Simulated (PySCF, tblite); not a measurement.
# CH₃Cl: fragmentation of the cation

Wanted: fragmentation of the cation for CH₃Cl (`CCl`).

Programs: tblite 0.8.0 and PySCF 2.14.0, with routines of our own; each step states its level. All values are computed. Atoms count from 0.

**Experimental background.**

From NIST CCCBDB values in ase.data.cccbdb_ip, for the gas of CH3Cl: ionisation energy 11.29 eV (vertical); ionisation energy 11.26 eV (adiabatic).

The results are compared with them further down.

## (1) The system as given

5 atoms, charge 0, multiplicity 1; geometry from: start built from the parent or by distance geometry.

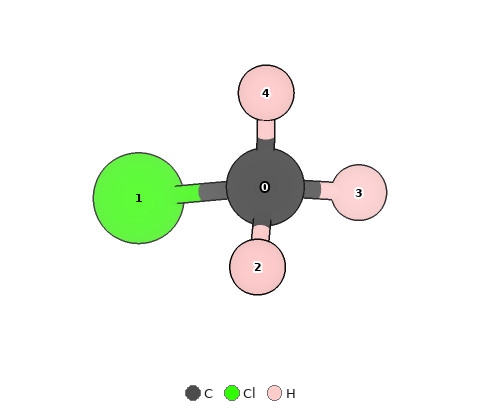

The starting geometry (carbon dark grey, chlorine green, hydrogen pink).

## (2) Optimising the geometry with GFN2-xTB

What the job is given:

```
{"job": {"kind": "relax", "xc": "GFN2-xTB", "basis": "xTB"}, "charge": 0, "multiplicity": 1}
C     -0.105800    -0.004500    -0.006100
Cl     1.636500     0.084100     0.000200
H     -0.406600    -0.678500    -0.834500
H     -0.531900    -0.405500     0.919500
H     -0.575000     1.010000    -0.113400
```

Command:

```console
> OMP_NUM_THREADS=1 python redox_run.py task.json out
```

This one command runs all jobs of the session in turn.

Standard output:

```text
step      E/eV     max force
  0    -223.34026    1.629
  1    -223.38619    0.554
  2    -223.39906    0.298
  3    -223.40477    0.246
  4    -223.41279    0.218
  5    -223.41409    0.104
  6    -223.41450    0.063
  7    -223.41476    0.055
  8    -223.41499    0.045
  9    -223.41507    0.020
 10    -223.41508    0.005
```

The steps of the relaxation:

```csv
step,energy from step 0 (eV),largest force (eV/Å)
0,0.0000,1.6291
1,-0.0459,0.5543
2,-0.0588,0.2976
3,-0.0645,0.2463
4,-0.0725,0.2182
5,-0.0738,0.1044
6,-0.0742,0.0634
7,-0.0745,0.0549
8,-0.0747,0.0450
9,-0.0748,0.0202
10,-0.0748,0.0046
```

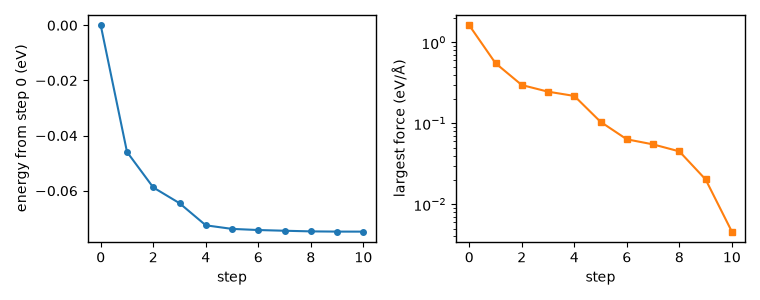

Energy and force, step by step.

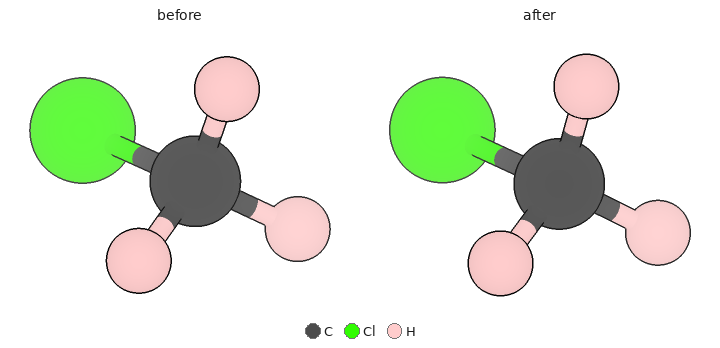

Before and after, at one scale.

Distances of close pairs at the start and the end, largest changes first:

```csv
bond,before (Å),after (Å),change (Å)
C0–H4,1.123,1.086,-0.037
C0–Cl1,1.745,1.777,+0.033
C0–H2,1.110,1.086,-0.024
C0–H3,1.095,1.086,-0.009
```

The end geometry stands in the next job.

## (3) Vibrational analysis with GFN2-xTB

What the job is given:

```
{"job": {"kind": "ir", "xc": "GFN2-xTB", "basis": "xTB"}, "charge": 0, "multiplicity": 1}
C     -0.147470    -0.007739    -0.010052
Cl     1.626392     0.095884     0.028910
H     -0.432742    -0.650893    -0.836711
H     -0.485216    -0.424669     0.933682
H     -0.543720     0.993122    -0.150198
```

Standard output:

```text
mode    cm-1     km/mol
  1     713.1     23.30
  2     999.8      2.89
  3    1000.0      2.79
  4    1316.1      5.59
  5    1441.6      7.45
  6    1441.9      7.47
  7    3030.4      0.03
  8    3043.8      0.62
  9    3044.1      0.57
ZPE 95.886  H(298)-E 106.338  G(298)-E 36.484 kJ/mol  S 234.29 J/(mol K)
```

Which atoms move in the most intense modes:

| cm⁻¹ | km/mol | atoms |
| --- | --- | --- |
| 713 | 23.3 | C0 62 %, Cl1 30 % |
| 1000 | 2.9 | H2 43 %, H4 36 %, C0 13 % |
| 1000 | 2.8 | H3 51 %, H4 20 %, C0 13 %, H2 13 % |
| 1316 | 5.6 | H3 29 %, H4 29 %, H2 29 %, C0 12 % |
| 1442 | 7.5 | H3 53 %, H2 21 %, H4 20 % |
| 1442 | 7.5 | H4 43 %, H2 41 % |
| 3044 | 0.6 | H3 56 %, H2 26 % |
| 3044 | 0.6 | H4 54 %, H2 35 % |

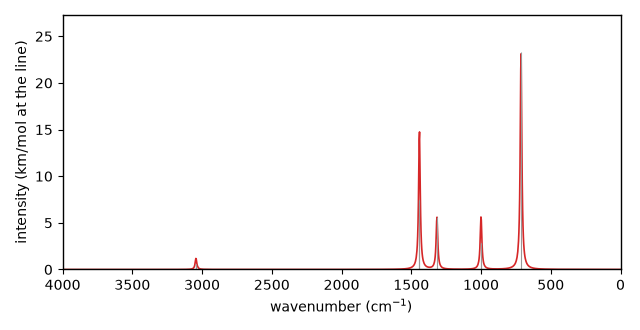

The infrared spectrum from these modes, unscaled. Lines are broadened to a width of 14 cm⁻¹ (Lorentzian).

## (4) Geometry optimisation at PBE0-D3(BJ)/def2-SVP

What the job is given:

```
{"job": {"xc": "PBE0", "basis": "def2-SVP", "d3": "d3bj", "grid": 1, "kind": "geom"}, "charge": 0, "multiplicity": 1}
C     -0.147470    -0.007739    -0.010052
Cl     1.626392     0.095884     0.028910
H     -0.432742    -0.650893    -0.836711
H     -0.485216    -0.424669     0.933682
H     -0.543720     0.993122    -0.150198
```

Standard output:

```text
step   0  E = -499.73016238  max force = 0.010314
step   1  E = -499.73047464  max force = 0.001368
step   2  E = -499.73047786  max force = 0.000097
optimisation converged
```

Wall time 1.2 s (1 thread of Arm Neoverse V2, shared host).

Relaxation path:

| step | energy from step 0 (eV) | largest force component (eV/Å) |
| --- | --- | --- |
| 0 | 0.0000 | 0.5304 |
| 1 | -0.0085 | 0.0703 |
| 2 | -0.0086 | 0.0050 |

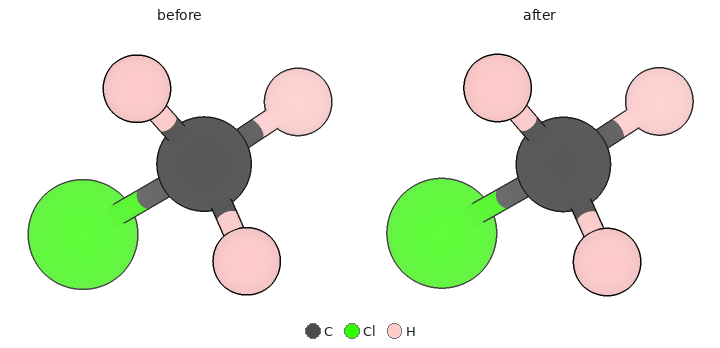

The geometry before (left) and after (right).

Distances of close pairs at the start and the end, largest changes first:

```
  bond  before (Å)  after (Å)  change (Å)
 C0–H4       1.086      1.097      +0.012
 C0–H2       1.086      1.097      +0.012
 C0–H3       1.086      1.097      +0.012
C0–Cl1       1.777      1.775      -0.002
```

The end geometry stands in the next job.

```csv
at the end point,value
point group (found at 0.08 Å tolerance),C3v
"rotational constants (GHz, main isotopes)","155.6, 13.365, 13.365"
dipole moment (D),1.87
```

## (5) Harmonic vibrations (CH3Cl): PBE0-D3(BJ)/def2-SVP

What the job is given:

```
{"job": {"xc": "PBE0", "basis": "def2-SVP", "d3": "d3bj", "grid": 2, "kind": "hessian"}, "charge": 0, "multiplicity": 1}
C     -0.135067    -0.007836    -0.010637
Cl     1.635993     0.107458     0.036092
H     -0.431346    -0.657895    -0.843278
H     -0.492714    -0.430156     0.936672
H     -0.556491     0.995002    -0.153420
```

Standard output:

```text
coarse grid: 4576 points
cycle   1  E = -499.6708750320  dE = -3.918e-02  |g| = 1.689e-01  |ddm| = 1.965e+00
cycle   2  E = -499.6748914969  dE = -4.016e-03  |g| = 1.342e-01  |ddm| = 4.437e-01
cycle   3  E = -499.6795717713  dE = -4.680e-03  |g| = 2.861e-02  |ddm| = 2.009e-01
cycle   4  E = -499.6797661606  dE = -1.944e-04  |g| = 8.585e-03  |ddm| = 2.894e-02
cycle   5  E = -499.6797849153  dE = -1.875e-05  |g| = 8.110e-04  |ddm| = 7.684e-03
cycle   6  E = -499.6797850726  dE = -1.573e-07  |g| = 1.821e-04  |ddm| = 8.409e-04
final grid: 39072 points
cycle   7  E = -499.7304622489  dE = -6.347e-06  |g| = 4.173e-03  |ddm| = 1.032e-02
cycle   8  E = -499.7304610230  dE =  1.226e-06  |g| = 4.724e-03  |ddm| = 7.428e-03
cycle   9  E = -499.7304667050  dE = -5.682e-06  |g| = 5.010e-04  |ddm| = 3.961e-03
cycle  10  E = -499.7304667729  dE = -6.795e-08  |g| = 2.143e-05  |ddm| = 6.871e-04
cycle  11  E = -499.7304667730  dE = -9.175e-11  |g| = 7.785e-06  |ddm| = 2.338e-05
converged SCF energy = -499.7304667730

mode    cm-1
  1     765.4
  2    1018.7
  3    1018.7
  4    1365.5
  5    1456.4
  6    1456.4
  7    3082.3
  8    3206.1
  9    3206.2
ZPE 99.145  H(298)-E 109.528  G(298)-E 39.743 kJ/mol  S 234.06 J/(mol K)
```

Run time: 6.4 s. Hardware: 1 thread of Arm Neoverse V2, shared host; peak memory 0.6 GiB.

Zero-point energy 99.14 kJ/mol (xTB gave 95.89).

## (6) Relaxing the molecule with GFN2-xTB

This step treats CH₃Cl+ (doublet), labelled `C[Cl+]` (the label fixes atoms and charge, not where charge and spin sit).

What the job is given:

```
{"job": {"kind": "relax", "xc": "GFN2-xTB", "basis": "xTB"}, "charge": 1, "multiplicity": 2}
C     -0.118800    -0.014000    -0.015900
Cl     1.625300     0.116100     0.013100
H     -0.413900    -0.665500    -0.840100
H     -0.495200    -0.415500     0.916100
H     -0.559700     0.991200    -0.142100
```

Standard output:

```text
step      E/eV     max force
  0    -208.25653    0.881
  1    -208.26927    0.194
  2    -208.27046    0.086
  3    -208.27076    0.078
  4    -208.27156    0.092
  5    -208.27188    0.075
  6    -208.27203    0.039
  7    -208.27208    0.028
  8    -208.27212    0.029
  9    -208.27214    0.017
 10    -208.27215    0.011
 11    -208.27216    0.007
```

The steps of the relaxation:

```
step  energy from step 0 (eV)  largest force (eV/Å)
   0                   0.0000                0.8814
   1                  -0.0127                0.1937
   2                  -0.0139                0.0860
   3                  -0.0142                0.0782
   4                  -0.0150                0.0919
   5                  -0.0154                0.0755
   6                  -0.0155                0.0390
   7                  -0.0155                0.0280
   8                  -0.0156                0.0295
   9                  -0.0156                0.0175
  10                  -0.0156                0.0108
  11                  -0.0156                0.0070
```

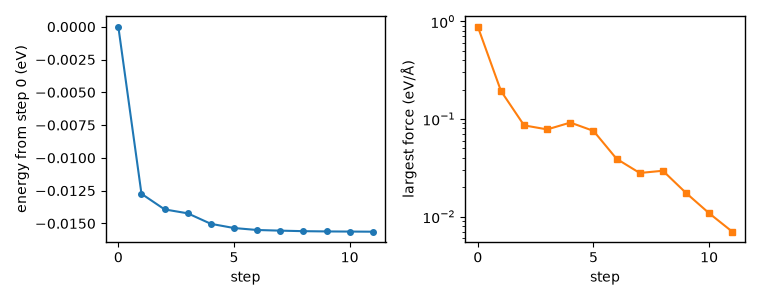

Energy and largest force along the relaxation.

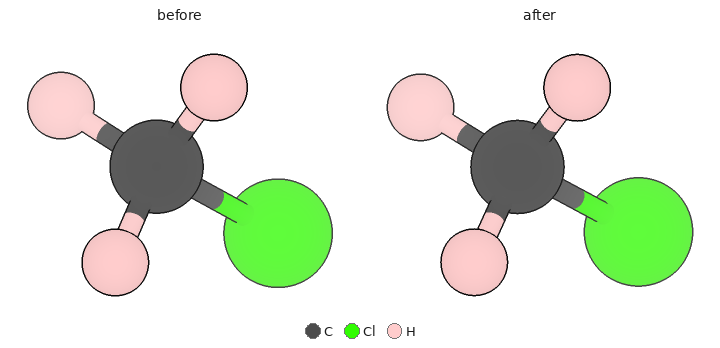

Before and after, at one scale.

Close pairs (by a distance rule), those that changed most:

| bond | before (Å) | after (Å) | change (Å) |
| --- | --- | --- | --- |
| C0–Cl1 | 1.749 | 1.724 | -0.025 |
| C0–H3 | 1.082 | 1.103 | +0.021 |
| C0–H2 | 1.091 | 1.103 | +0.012 |
| C0–H4 | 1.105 | 1.103 | -0.002 |

The final coordinates are the input of the step that follows.

## (7) Infrared spectrum with GFN2-xTB

What the job is given:

```
{"job": {"kind": "ir", "xc": "GFN2-xTB", "basis": "xTB"}, "charge": 1, "multiplicity": 2}
C     -0.107178    -0.005740    -0.017149
Cl     1.612430     0.115812     0.023454
H     -0.426724    -0.659536    -0.845889
H     -0.482544    -0.428857     0.929698
H     -0.558364     0.990599    -0.159056
```

Standard output:

```text
mode    cm-1     km/mol
  1     710.2    235.12
  2     710.7    231.81
  3     773.3      9.27
  4    1023.8     81.65
  5    1024.6     82.58
  6    1266.3     97.25
  7    2831.5    155.23
  8    2832.5    156.18
  9    2862.2    113.55
ZPE 83.947  H(298)-E 94.870  G(298)-E 22.791 kJ/mol  S 241.75 J/(mol K)
```

The strongest bands and the atoms that carry them (share of the mass-weighted mode):

```
cm⁻¹  km/mol                               atoms
 710   235.1  H3 37 %, H4 23 %, C0 21 %, H2 18 %
 711   231.8  H2 34 %, H4 29 %, C0 21 %, H3 15 %
1024    81.7           H2 44 %, H4 34 %, H3 21 %
1025    82.6           H3 45 %, H4 32 %, H2 22 %
1266    97.2  H2 29 %, H4 29 %, H3 29 %, C0 12 %
2832   155.2                    H3 58 %, H4 28 %
2832   156.2                    H2 56 %, H4 33 %
2862   113.5           H4 33 %, H2 33 %, H3 32 %
```

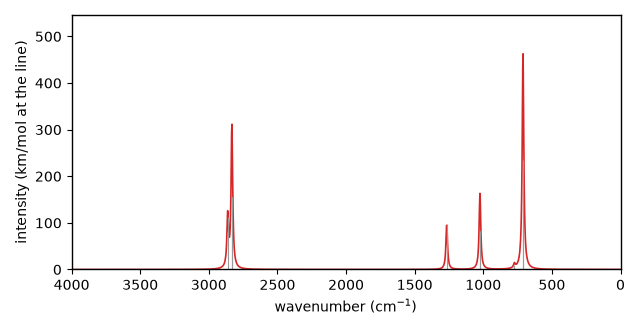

The infrared spectrum from these modes, unscaled. Lines are broadened to a width of 14 cm⁻¹ (Lorentzian).

## (8) Optimising the geometry at PBE0-D3(BJ)/def2-SVP

This step treats CH₃Cl+ (doublet), labelled `C[Cl+]` (the label fixes atoms and charge, not where charge and spin sit).

What the job is given:

```
{"job": {"xc": "PBE0", "basis": "def2-SVP", "d3": "d3bj", "grid": 1, "kind": "geom"}, "charge": 1, "multiplicity": 2}
C     -0.107178    -0.005740    -0.017149
Cl     1.612430     0.115812     0.023454
H     -0.426724    -0.659536    -0.845889
H     -0.482544    -0.428857     0.929698
H     -0.558364     0.990599    -0.159056
```

Standard output:

```text
step   0  E = -499.31885090  max force = 0.030281
step   1  E = -499.31783823  max force = 0.032831
step   2  E = -499.32136948  max force = 0.008343
step   3  E = -499.32131987  max force = 0.009078
step   4  E = -499.32165450  max force = 0.003018
step   5  E = -499.32168670  max force = 0.001005
step   6  E = -499.32169053  max force = 0.000344
optimisation converged
```

Run time: 5.2 s. Hardware: 1 thread of Arm Neoverse V2, shared host.

The steps of the relaxation: (the energy doesn't fall at every step)

| step | energy from step 0 (eV) | largest force component (eV/Å) |
| --- | --- | --- |
| 0 | 0.0000 | 1.5571 |
| 1 | 0.0276 | 1.6882 |
| 2 | -0.0685 | 0.4290 |
| 3 | -0.0672 | 0.4668 |
| 4 | -0.0763 | 0.1552 |
| 5 | -0.0772 | 0.0517 |
| 6 | -0.0773 | 0.0177 |

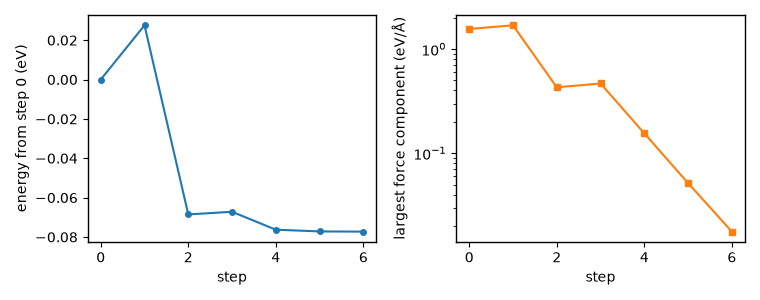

Energy and largest force along the relaxation.

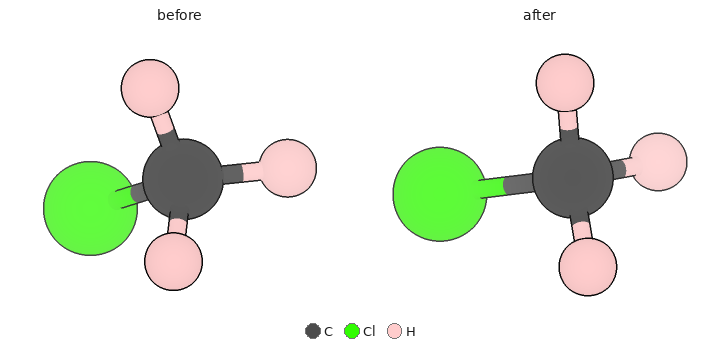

Before and after, at one scale.

Close pairs (by a distance rule), those that changed most:

```csv
bond,before (Å),after (Å),change (Å)
C0–H3,1.103,1.129,+0.026
C0–H4,1.103,1.109,+0.007
C0–H2,1.103,1.098,-0.005
C0–Cl1,1.724,1.723,-0.001
```

The final coordinates are the input of the step that follows.

```csv
at the end point,value
"rotational constants (GHz, main isotopes)","149.8, 14.200, 14.093"
⟨S²⟩,0.753
```

## (9) Harmonic vibrations (CH₃Cl+ (doublet), C[Cl+]): PBE0-D3(BJ)/def2-SVP

What the job is given:

```
{"job": {"xc": "PBE0", "basis": "def2-SVP", "d3": "d3bj", "grid": 2, "kind": "hessian"}, "charge": 1, "multiplicity": 2}
C     -0.133902    -0.039440    -0.030323
Cl     1.480110     0.409021    -0.433253
H     -0.479046    -0.879329    -0.648151
H     -0.063260    -0.347481     1.053635
H     -0.767914     0.870611    -0.003736
```

Standard output:

```text
coarse grid: 4576 points
cycle   1  E = -499.2521707879  dE =  4.177e-01  |g| = 1.679e-01  |ddm| = 1.474e+00
cycle   2  E = -499.2626239477  dE = -1.045e-02  |g| = 1.252e-01  |ddm| = 3.337e-01
cycle   3  E = -499.2701281440  dE = -7.504e-03  |g| = 3.265e-02  |ddm| = 1.256e-01
cycle   4  E = -499.2706428505  dE = -5.147e-04  |g| = 1.872e-02  |ddm| = 4.614e-02
cycle   5  E = -499.2708430632  dE = -2.002e-04  |g| = 1.965e-03  |ddm| = 2.060e-02
cycle   6  E = -499.2708529923  dE = -9.929e-06  |g| = 1.452e-03  |ddm| = 6.123e-03
final grid: 39072 points
cycle   7  E = -499.3216762671  dE = -3.714e-06  |g| = 3.554e-03  |ddm| = 7.316e-03
cycle   8  E = -499.3216689782  dE =  7.289e-06  |g| = 5.120e-03  |ddm| = 7.149e-03
cycle   9  E = -499.3216832684  dE = -1.429e-05  |g| = 2.845e-04  |ddm| = 4.529e-03
cycle  10  E = -499.3216833222  dE = -5.380e-08  |g| = 7.241e-05  |ddm| = 4.498e-04
cycle  11  E = -499.3216833295  dE = -7.347e-09  |g| = 3.066e-05  |ddm| = 1.653e-04
cycle  12  E = -499.3216833345  dE = -4.956e-09  |g| = 1.862e-05  |ddm| = 1.747e-04
cycle  13  E = -499.3216833389  dE = -4.412e-09  |g| = 1.573e-05  |ddm| = 1.928e-04
cycle  14  E = -499.3216833458  dE = -6.962e-09  |g| = 1.247e-05  |ddm| = 3.718e-04
cycle  15  E = -499.3216833543  dE = -8.522e-09  |g| = 4.213e-06  |ddm| = 8.356e-04
cycle  16  E = -499.3216833550  dE = -6.221e-10  |g| = 1.478e-06  |ddm| = 2.425e-04
cycle  17  E = -499.3216833550  dE = -2.342e-11  |g| = 4.338e-07  |ddm| = 5.450e-05
converged SCF energy = -499.3216833550

mode    cm-1
  1     -81.7
  2     710.9
  3     875.6
  4    1122.3
  5    1174.2
  6    1388.9
  7    2801.2
  8    2979.9
  9    3183.1
ZPE 85.640  H(298)-E 98.147  G(298)-E 19.762 kJ/mol  S 262.90 J/(mol K)
```

Wall time 13 s (1 thread of Arm Neoverse V2, shared host); peak memory 0.65 GiB.

Zero-point energy 85.64 kJ/mol (xTB gave 83.95). The log holds an imaginary mode, so this geometry is no minimum and the value is not that of one.

## (10) Optimising the geometry at PBE0-D3(BJ)/def2-SVP

This step treats CH₃Cl+ (doublet), labelled `C[Cl+]` (the label fixes atoms and charge, not where charge and spin sit).

What the job is given:

```
{"job": {"xc": "PBE0", "basis": "def2-SVP", "d3": "d3bj", "grid": 1, "kind": "geom"}, "charge": 1, "multiplicity": 2}
C     -0.146383    -0.013521    -0.036032
Cl     1.481700     0.406400    -0.432063
H     -0.421689    -0.951982    -0.575998
H      0.032266    -0.456969     1.016391
H     -0.827335     0.835096    -0.011951
```

Standard output:

```text
step   0  E = -499.32031555  max force = 0.019932
step   1  E = -499.29136742  max force = 0.115101
step   2  E = -499.31925415  max force = 0.028606
step   3  E = -499.32159986  max force = 0.004257
step   4  E = -499.32168268  max force = 0.000885
step   5  E = -499.32168585  max force = 0.000233
optimisation converged
```

Run time: 4.3 s. Hardware: 1 thread of Arm Neoverse V2, shared host.

Relaxation path: (the energy doesn't fall at every step)

```csv
step,energy from step 0 (eV),largest force component (eV/Å)
0,0.0000,1.0249
1,0.7877,5.9187
2,0.0289,1.4710
3,-0.0349,0.2189
4,-0.0372,0.0455
5,-0.0373,0.0120
```

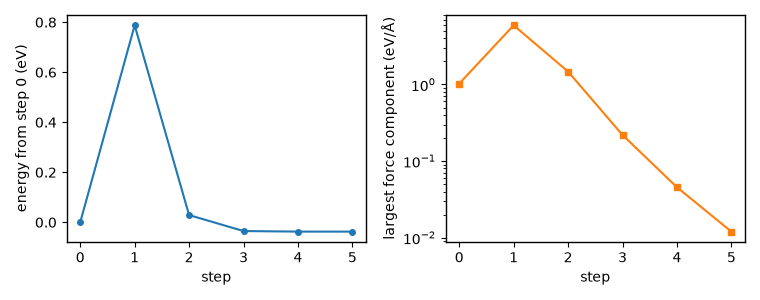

Energy and largest force along the relaxation.

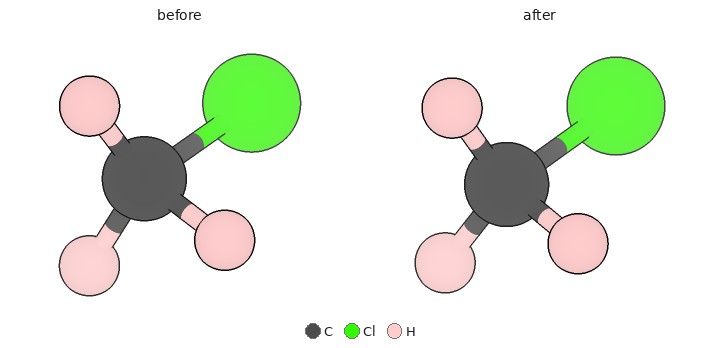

Before and after, at one scale.

Distances of close pairs at the start and the end, largest changes first:

| bond | before (Å) | after (Å) | change (Å) |
| --- | --- | --- | --- |
| C0–H3 | 1.156 | 1.131 | -0.025 |
| C0–H4 | 1.088 | 1.101 | +0.012 |
| C0–H2 | 1.117 | 1.106 | -0.012 |
| C0–Cl1 | 1.727 | 1.723 | -0.005 |

The end geometry stands in the next job.

| at the end point | value |
| --- | --- |
| point group (found at 0.08 Å tolerance) | Cs |
| rotational constants (GHz, main isotopes) | 149.8, 14.200, 14.104 |
| ⟨S²⟩ | 0.753 |

[end of part 1 of 4]
